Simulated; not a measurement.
# CH₈AlNS: geometry relaxation

CH₈AlNS, computed with RKS PBE0-D4/def2-SVP.

The input holds or restrains some coordinates. Figures and captions count atoms from 1; the log counts them from 0 in places.

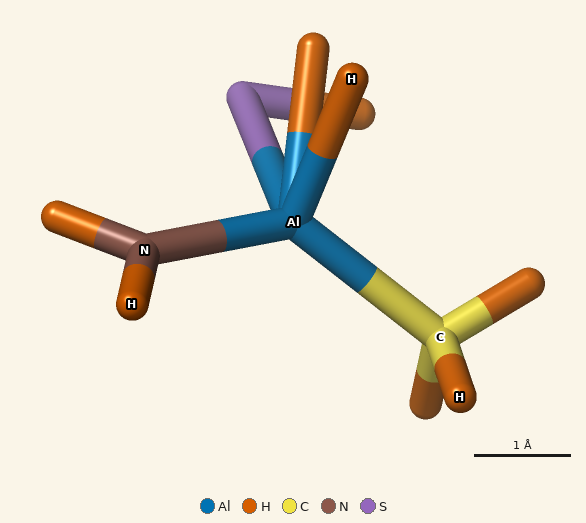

The structure as given in the input (stick view, seen at a tilt). Sticks mark near contacts.

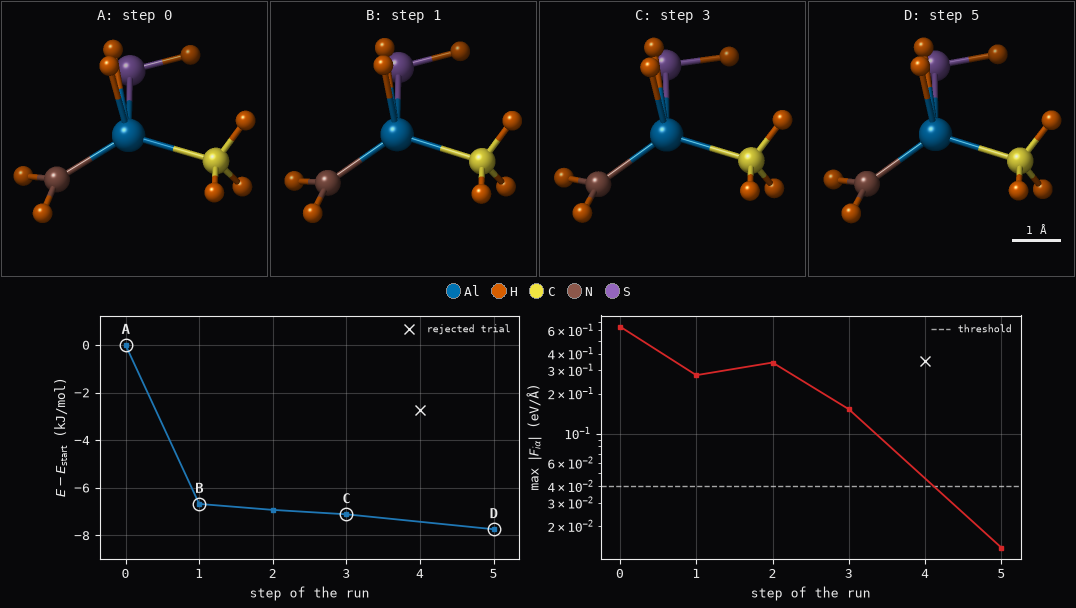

Frames of the restrained relaxation (ball-and-stick view, seen at a tilt) above the curves, on which the letters mark them (the first geometry is step 0 here and step 1 in the log).

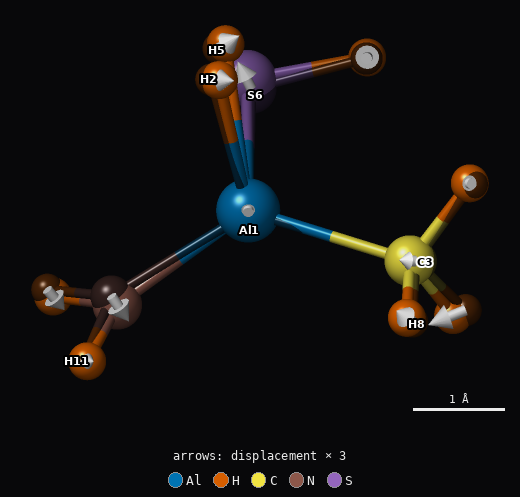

Start (faint) and end (solid) with the displacements as white arrows, magnified 3 times (ball-and-stick view, seen at a tilt). The two geometries are laid on each other by the best rigid fit. Over 5 geometry steps the energy falls by 7.74 kJ/mol. Largest force component left free by the constraints: 0.64 eV/Å at the start, 0.014 eV/Å at the end. The line search rejected the trial step at point 4 (counted from 0) and went back. The atom that moves furthest after the best rigid fit is H9 (0.15 Å). Largest moves by element: H 0.15 Å, N 0.12 Å, S 0.11 Å, C 0.07 Å, Al 0.04 Å. Distances before and after: Al1–C3 1.983 → 1.950 Å, S6–H12 1.330 → 1.352 Å, Al1–N4 1.774 → 1.784 Å, C3–H8 1.094 → 1.103 Å. Among the angles that change: N4–Al1–H5 110.5° → 117.5°, H2–Al1–N4 105.8° → 111.6°, Al1–C3–H9 115.3° → 110.0°. (Atoms are counted from 1 in the order of the input.)

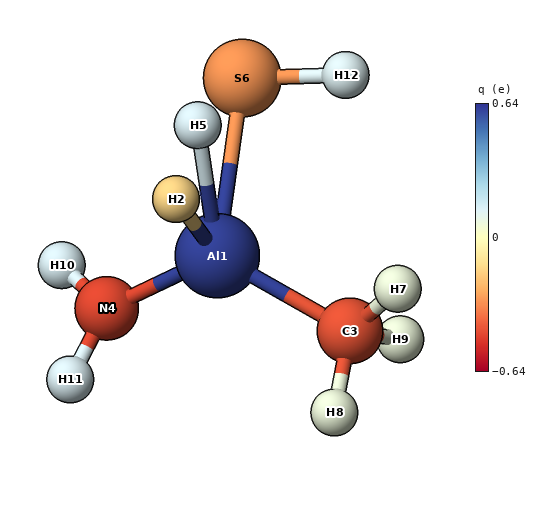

Mulliken charges, as the colour of each atom (ball-and-stick view, seen at a tilt; atoms are numbered from 1 in the order of the input). By element: Al +0.61, H −0.15 to +0.13, C −0.43, N −0.45 and S −0.30 e.

The input that produced these results follows, with the program's output.

## The input
```yaml
crystal:
  periodic: [false, false, false]
  atoms:
    - {symbol: Al, position_ang: [0.157200, -0.094300, 0.251700]}
    - {symbol: H, position_ang: [1.377800, 1.129700, 0.514200]}
    - {symbol: C, position_ang: [-0.017400, -0.405300, -1.698800]}
    - {symbol: N, position_ang: [0.300700, -1.218100, 1.616400]}
    - {symbol: H, position_ang: [0.391000, 1.654100, 0.821500]}
    - {symbol: S, position_ang: [-1.352500, 1.545000, 0.957800]}
    - {symbol: H, position_ang: [0.247000, 0.477800, -2.292500]}
    - {symbol: H, position_ang: [0.670800, -1.197500, -2.007000]}
    - {symbol: H, position_ang: [-1.011500, -0.719500, -2.034800]}
    - {symbol: H, position_ang: [-0.152600, -1.144200, 2.518800]}
    - {symbol: H, position_ang: [0.853100, -2.065000, 1.625400]}
    - {symbol: H, position_ang: [-1.463400, 2.037300, -0.272700]}
basis:
  gaussian: {orbitals: def2-SVP}
hamiltonian: {xc: pbe0, dispersion: d4}
relax: {f_tol: 0.04, max_steps: 150, escape_saddle: false, constraints: [{distance: [0, 5]}, {distance: [1, 4]}, {distance: [0, 1]}, {distance: [4, 5]}]}
```

Run as:
```bash
dft run in.yaml --threads 3 --pin off --events-out ev --progress --plain --max-ram 6092MiB
```

## Log
```
Functional definition: PBE0
  name "PBE0"
  cite "Adamo & Barone, J. Chem. Phys. 110, 6158 (1999) doi:10.1063/1.478522"
  cite "Perdew, Burke & Ernzerhof, Phys. Rev. Lett. 77, 3865 (1996) doi:10.1103/PhysRevLett.77.3865"
  parent pbe
  parameter a = 0.25
  parameter kappa = 0.804
  parameter beta = 0.06672455060314922
  exchange = (1 - a)*pbe_x(kappa = kappa, mu = beta*pi^2/3) + a*exact_x
  correlation = pbe_c(beta = beta)
1104 factors; integrals over basis functions are off by at most 3.9e-4 eV
mean field evaluation 1: about -20062.7495 eV, gradient 6.8e1 eV
mean field evaluation 2: about -20050.1403 eV, gradient 9.4e1 eV
mean field evaluation 4: about -20072.7617 eV, gradient 5.6e0 eV
mean field evaluation 8: about -20072.8530 eV, gradient 5.3e-2 eV
mean field evaluation 16: about -20072.8530 eV, gradient 1.0e-5 eV
mean field -20072.85303965 eV, -737.6637433387 hartree, gradient 1.0e-5 eV, S^2 0.000000; 0 other end points of the search recorded, 0 dependent functions left out
the calculation of the forces begins
reference -20072.85306989 eV, -737.6637444501 hartree; 25, 25 occupied and 79, 79 virtual orbitals, 1104 factors
relax step   1: F+E_penalty+E_count = -20073.05884642 eV  Δ(F+E_penalty+E_count) = +0.000e0 eV  max|allowed force component| = 6.416e-1 eV/Å  Δτ_max = 0.0000 Å  (27 SCF iters, accepted)
  distance Al 0 - S 5 held at 2.337750 Å   reaction = -1.0427e-1 eV/Å
  distance H 1 - H 4 held at 1.158966 Å   reaction = +1.2431e0 eV/Å
  distance Al 0 - H 1 held at 1.748413 Å   reaction = -4.3301e-1 eV/Å
  distance H 4 - S 5 held at 1.752219 Å   reaction = +2.4705e-1 eV/Å
these checks for a lower state are left out or cut short: starts, cluster_reference, orbital_swaps, neighbouring_geometries, increment
1104 factors; integrals over basis functions are off by at most 3.9e-4 eV
mean field -20072.92291435 eV, -737.6663111867 hartree, gradient 2.3e-5 eV, S^2 0.000000; 0 other end points of the search recorded, 0 dependent functions left out
the calculation of the forces begins
reference -20072.92294454 eV, -737.6663122958 hartree; 25, 25 occupied and 79, 79 virtual orbitals, 1104 factors
relax step   2: F+E_penalty+E_count = -20073.12806496 eV  Δ(F+E_penalty+E_count) = -6.922e-2 eV  max|allowed force component| = 2.756e-1 eV/Å  Δτ_max = 0.1256 Å  (27 SCF iters, accepted)
  distance Al 0 - S 5 held at 2.337750 Å   reaction = -3.0448e-1 eV/Å
  distance H 1 - H 4 held at 1.158966 Å   reaction = +1.3279e0 eV/Å
  distance Al 0 - H 1 held at 1.748413 Å   reaction = -4.2261e-1 eV/Å
  distance H 4 - S 5 held at 1.752219 Å   reaction = +2.3047e-1 eV/Å
these checks for a lower state are left out or cut short: starts, cluster_reference, orbital_swaps, neighbouring_geometries, increment
1104 factors; integrals over basis functions are off by at most 3.8e-4 eV
mean field -20072.92467691 eV, -737.6663759595 hartree, gradient 1.0e-5 eV, S^2 0.000000; 0 other end points of the search recorded, 0 dependent functions left out
the calculation of the forces begins
reference -20072.92470696 eV, -737.6663770636 hartree; 25, 25 occupied and 79, 79 virtual orbitals, 1104 factors
relax step   3: F+E_penalty+E_count = -20073.13066579 eV  Δ(F+E_penalty+E_count) = -2.601e-3 eV  max|allowed force component| = 3.434e-1 eV/Å  Δτ_max = 0.1224 Å  (28 SCF iters, accepted)
  distance Al 0 - S 5 held at 2.337750 Å   reaction = -2.2707e-1 eV/Å
  distance H 1 - H 4 held at 1.158966 Å   reaction = +1.3331e0 eV/Å
  distance Al 0 - H 1 held at 1.748413 Å   reaction = -4.2625e-1 eV/Å
  distance H 4 - S 5 held at 1.752219 Å   reaction = +2.6122e-1 eV/Å
these checks for a lower state are left out or cut short: starts, cluster_reference, orbital_swaps, neighbouring_geometries, increment
1104 factors; integrals over basis functions are off by at most 3.8e-4 eV
mean field evaluation 32: about -20072.9115 eV, gradient 4.7e-2 eV
mean field -20072.92687715 eV, -737.6664568167 hartree, gradient 6.4e-6 eV, S^2 0.000000; 0 other end points of the search recorded, 0 dependent functions left out
the calculation of the forces begins
reference -20072.92690733 eV, -737.6664579258 hartree; 25, 25 occupied and 79, 79 virtual orbitals, 1104 factors
relax step   4: F+E_penalty+E_count = -20073.13258793 eV  Δ(F+E_penalty+E_count) = -1.922e-3 eV  max|allowed force component| = 1.525e-1 eV/Å  Δτ_max = 0.0743 Å  (28 SCF iters, accepted)
  distance Al 0 - S 5 held at 2.337750 Å   reaction = -2.0271e-1 eV/Å
  distance H 1 - H 4 held at 1.158966 Å   reaction = +1.3269e0 eV/Å
  distance Al 0 - H 1 held at 1.748413 Å   reaction = -3.7385e-1 eV/Å
  distance H 4 - S 5 held at 1.752219 Å   reaction = +1.5475e-1 eV/Å
these checks for a lower state are left out or cut short: starts, cluster_reference, orbital_swaps, neighbouring_geometries, increment
1104 factors; integrals over basis functions are off by at most 3.8e-4 eV
mean field -20072.88226576 eV, -737.6648173783 hartree, gradient 1.2e-5 eV, S^2 0.000000; 0 other end points of the search recorded, 0 dependent functions left out
the calculation of the forces begins
reference -20072.88229623 eV, -737.6648184982 hartree; 25, 25 occupied and 79, 79 virtual orbitals, 1104 factors
relax step   5: F+E_penalty+E_count = -20073.08715151 eV  Δ(F+E_penalty+E_count) = +4.544e-2 eV  max|allowed force component| = 3.525e-1 eV/Å  Δτ_max = 0.1955 Å  (29 SCF iters, rejected (line search))
  distance Al 0 - S 5 held at 2.337750 Å   reaction = -3.8097e-1 eV/Å
  distance H 1 - H 4 held at 1.158966 Å   reaction = +1.2370e0 eV/Å
  distance Al 0 - H 1 held at 1.748413 Å   reaction = -6.8785e-1 eV/Å
  distance H 4 - S 5 held at 1.752219 Å   reaction = +4.2044e-1 eV/Å
these checks for a lower state are left out or cut short: starts, cluster_reference, orbital_swaps, neighbouring_geometries, increment
1104 factors; integrals over basis functions are off by at most 3.8e-4 eV
mean field -20072.93339240 eV, -737.6666962478 hartree, gradient 5.7e-6 eV, S^2 0.000000; 0 other end points of the search recorded, 0 dependent functions left out
the calculation of the forces begins
reference -20072.93342256 eV, -737.6666973563 hartree; 25, 25 occupied and 79, 79 virtual orbitals, 1104 factors
relax step   6: F+E_penalty+E_count = -20073.13909158 eV  Δ(F+E_penalty+E_count) = -6.504e-3 eV  max|allowed force component| = 1.376e-2 eV/Å  Δτ_max = 0.0590 Å  (27 SCF iters, accepted)
  distance Al 0 - S 5 held at 2.337750 Å   reaction = -2.3671e-1 eV/Å
  distance H 1 - H 4 held at 1.158966 Å   reaction = +1.3198e0 eV/Å
  distance Al 0 - H 1 held at 1.748413 Å   reaction = -4.1432e-1 eV/Å
  distance H 4 - S 5 held at 1.752219 Å   reaction = +2.1690e-1 eV/Å
1104 factors; integrals over basis functions are off by at most 3.8e-4 eV
mean field evaluation 64: about -20072.9334 eV, gradient 1.1e-3 eV
mean field -20072.93339240 eV, -737.6666962478 hartree, gradient 5.7e-6 eV, S^2 0.000000; 1 other end points of the search recorded, 0 dependent functions left out
the calculation of the forces begins
reference -20072.93342256 eV, -737.6666973563 hartree; 25, 25 occupied and 79, 79 virtual orbitals, 1104 factors
Total energy: -20073.13912175 eV, -737.6742566618 hartree
Atom 0 at     0.131777    -0.068430     0.264971 Å, force    -0.155594    -0.457048    -0.120695 eV/Å
Atom 1 at     1.394053     1.131349     0.420330 Å, force    -0.795211     0.933804     0.396516 eV/Å
Atom 2 at     0.028390    -0.415210    -1.651364 Å, force    -0.001622    -0.005700     0.003356 eV/Å
Atom 3 at     0.222852    -1.290823     1.560626 Å, force    -0.005454     0.013764     0.001238 eV/Å
Atom 4 at     0.435479     1.701882     0.734703 Å, force     0.877508    -0.653452    -0.324268 eV/Å
Atom 5 at    -1.293975     1.629254     1.006711 Å, force     0.071052     0.175512     0.047229 eV/Å
Atom 6 at     0.214315     0.487069    -2.256648 Å, force    -0.004865    -0.002433     0.003127 eV/Å
Atom 7 at     0.758762    -1.177877    -1.969216 Å, force    -0.000059     0.003109    -0.000702 eV/Å
Atom 8 at    -0.973139    -0.797155    -1.912690 Å, force     0.004357    -0.000844    -0.000217 eV/Å
Atom 9 at    -0.226338    -1.200295     2.464495 Å, force    -0.002900    -0.004864     0.000245 eV/Å
Atom 10 at     0.875006    -2.066184     1.581091 Å, force     0.006579    -0.005983    -0.002006 eV/Å
Atom 11 at    -1.566983     2.066421    -0.243009 Å, force     0.006209     0.004133    -0.003822 eV/Å
Dipole moment:     0.073166     0.002376    -0.052544 e Å
```

## Trajectory as extended XYZ (Å, eV, eV/Å), 6 frames, from step=1 to step=6
```
12
Properties=species:S:1:pos:R:3:forces:R:3 step=1 energy=-20073.05885
Al    0.1572   -0.0943    0.2517   -0.4324  -0.2009  -0.4534
H     1.3778    1.1297    0.5142   -0.8161   0.8594   0.2455
C    -0.0174   -0.4053   -1.6988    0.2945   0.0386   0.4816
N     0.3007   -1.2181    1.6164    0.0015  -0.4352   0.1173
H     0.3910    1.6541    0.8215    0.7887  -0.5655  -0.3753
S    -1.3525    1.5450    0.9578    0.2132   0.0476   0.6539
H     0.2470    0.4778   -2.2925    0.0973   0.2337  -0.0253
H     0.6708   -1.1975   -2.0070    0.2426  -0.2512  -0.1484
H    -1.0115   -0.7195   -2.0348   -0.3013  -0.0621   0.1993
H    -0.1526   -1.1442    2.5188   -0.1219   0.1670  -0.0339
H     0.8531   -2.0650    1.6254    0.1415  -0.0789  -0.1068
H    -1.4634    2.0373   -0.2727   -0.1075   0.2474  -0.5546
12
Properties=species:S:1:pos:R:3:forces:R:3 step=2 energy=-20073.12807
Al    0.1331   -0.0727    0.2722   -0.1524  -0.4531  -0.3939
H     1.3657    1.1598    0.4091   -0.7924   0.8811   0.5058
C     0.0311   -0.4269   -1.6552    0.0123   0.0026   0.1497
N     0.2584   -1.2794    1.5767    0.1185  -0.2756   0.1315
H     0.4024    1.6974    0.7647    0.8716  -0.6042  -0.4452
S    -1.3346    1.6055    0.9754    0.0728   0.1616   0.2802
H     0.2825    0.4626   -2.2540   -0.0096   0.0399  -0.0135
H     0.7052   -1.2359   -1.9802    0.0150  -0.0160   0.0311
H    -0.9947   -0.7328   -1.9227   -0.0019  -0.0056   0.0058
H    -0.2052   -1.2371    2.4775   -0.0331   0.0814  -0.0414
H     0.9024   -2.0692    1.5849   -0.1179   0.2122  -0.0854
H    -1.5461    2.1287   -0.2485    0.0172  -0.0246  -0.1249
12
Properties=species:S:1:pos:R:3:forces:R:3 step=3 energy=-20073.13067
Al    0.1370   -0.0555    0.2670   -0.1233  -0.5254  -0.0504
H     1.3851    1.1586    0.4255   -0.8045   0.9251   0.3710
C     0.0339   -0.4153   -1.6499   -0.0650   0.0456   0.0311
N     0.2321   -1.2782    1.5614    0.1310  -0.1998   0.0677
H     0.4194    1.7189    0.7363    0.8843  -0.6645  -0.2685
S    -1.3074    1.6224    1.0179    0.0814   0.2262  -0.3125
H     0.2706    0.4766   -2.2535   -0.0148  -0.0237  -0.0137
H     0.7109   -1.2235   -1.9755   -0.0179   0.0303   0.0462
H    -0.9956   -0.7297   -1.8992    0.0540  -0.0018  -0.0269
H    -0.2213   -1.2195    2.4665   -0.0166   0.0620  -0.0460
H     0.8800   -2.0624    1.5697   -0.0814   0.1223  -0.0406
H    -1.5444    2.0076   -0.2662   -0.0272   0.0036   0.2425
12
Properties=species:S:1:pos:R:3:forces:R:3 step=4 energy=-20073.13259
Al    0.1227   -0.0762    0.2622   -0.1097  -0.3469  -0.1192
H     1.4014    1.1031    0.4382   -0.7801   0.9890   0.4016
C     0.0331   -0.4093   -1.6569   -0.0406  -0.0064  -0.0059
N     0.2064   -1.2962    1.5571   -0.0513   0.0433  -0.0016
H     0.4527    1.6944    0.7441    0.8826  -0.6953  -0.4296
S    -1.2795    1.6416    1.0025    0.0202   0.0911   0.1939
H     0.2272    0.4935   -2.2594    0.0124  -0.0126   0.0252
H     0.7536   -1.1811   -1.9764   -0.0075   0.0197   0.0069
H    -0.9732   -0.7761   -1.9213   -0.0015  -0.0191  -0.0138
H    -0.2058   -1.1665    2.4737    0.0007  -0.0500   0.0142
H     0.8740   -2.0560    1.5813    0.0356  -0.0808   0.0362
H    -1.6124    2.0288   -0.2449    0.0393   0.0681  -0.1078
12
Properties=species:S:1:pos:R:3:forces:R:3 step=5 energy=-20073.08715 accepted=F
Al    0.1976   -0.0314    0.2743   -0.4810  -1.1099   0.1323
H     1.4316    1.2017    0.3910   -0.7682   0.7437   0.2351
C     0.0133   -0.4289   -1.6337    0.2646   0.0968   0.0625
N     0.2231   -1.3036    1.5649    0.2402   0.1601  -0.2212
H     0.4515    1.7632    0.6506    0.7110  -0.6123   0.0175
S    -1.2566    1.6398    1.0210    0.1942   0.3222  -0.0071
H     0.1827    0.4801   -2.2326   -0.0399   0.0033  -0.1144
H     0.7737   -1.1631   -1.9495    0.0122  -0.0053  -0.0295
H    -0.9681   -0.8502   -1.9072   -0.0188   0.0588   0.1345
H    -0.3267   -1.3095    2.4175   -0.0225   0.1883  -0.0591
H     0.8752   -2.0854    1.6117   -0.0723   0.2132  -0.1256
H    -1.5972    2.0874   -0.2080   -0.0194  -0.0590  -0.0249
12
Properties=species:S:1:pos:R:3:forces:R:3 step=6 energy=-20073.13909
Al    0.1318   -0.0684    0.2650   -0.1556  -0.4570  -0.1207
H     1.3941    1.1313    0.4203   -0.7952   0.9338   0.3965
C     0.0284   -0.4152   -1.6514   -0.0016  -0.0057   0.0034
N     0.2229   -1.2908    1.5606   -0.0055   0.0138   0.0012
H     0.4355    1.7019    0.7347    0.8775  -0.6535  -0.3243
S    -1.2940    1.6293    1.0067    0.0711   0.1755   0.0472
H     0.2143    0.4871   -2.2566   -0.0049  -0.0024   0.0031
H     0.7588   -1.1779   -1.9692   -0.0001   0.0031  -0.0007
H    -0.9731   -0.7972   -1.9127    0.0044  -0.0008  -0.0002
H    -0.2263   -1.2003    2.4645   -0.0029  -0.0049   0.0002
H     0.8750   -2.0662    1.5811    0.0066  -0.0060  -0.0020
H    -1.5670    2.0664   -0.2430    0.0062   0.0041  -0.0038
```

## Key numbers

| quantity | value |
| --- | --- |
| outcome | converged under the restraints of the input |
| total energy | −20073.1391 eV |
| mean-field energy | −20072.9334 eV |
| dispersion energy | −0.2057 eV |
| SCF solution under orbital rotations | stable |
| largest force (length of the vector) at the end, held atoms and coordinates included | 1.289 eV/Å |
| dipole moment | 0.43 D |
| hardware | 3 CPU threads, shared host |
| wall time | 15 s (CPU time 37 s) |
| peak memory | 0.25 GiB |

Hardware used: 3 threads of Intel Xeon at 2.3 GHz. The machine was shared, and the program was a development build.
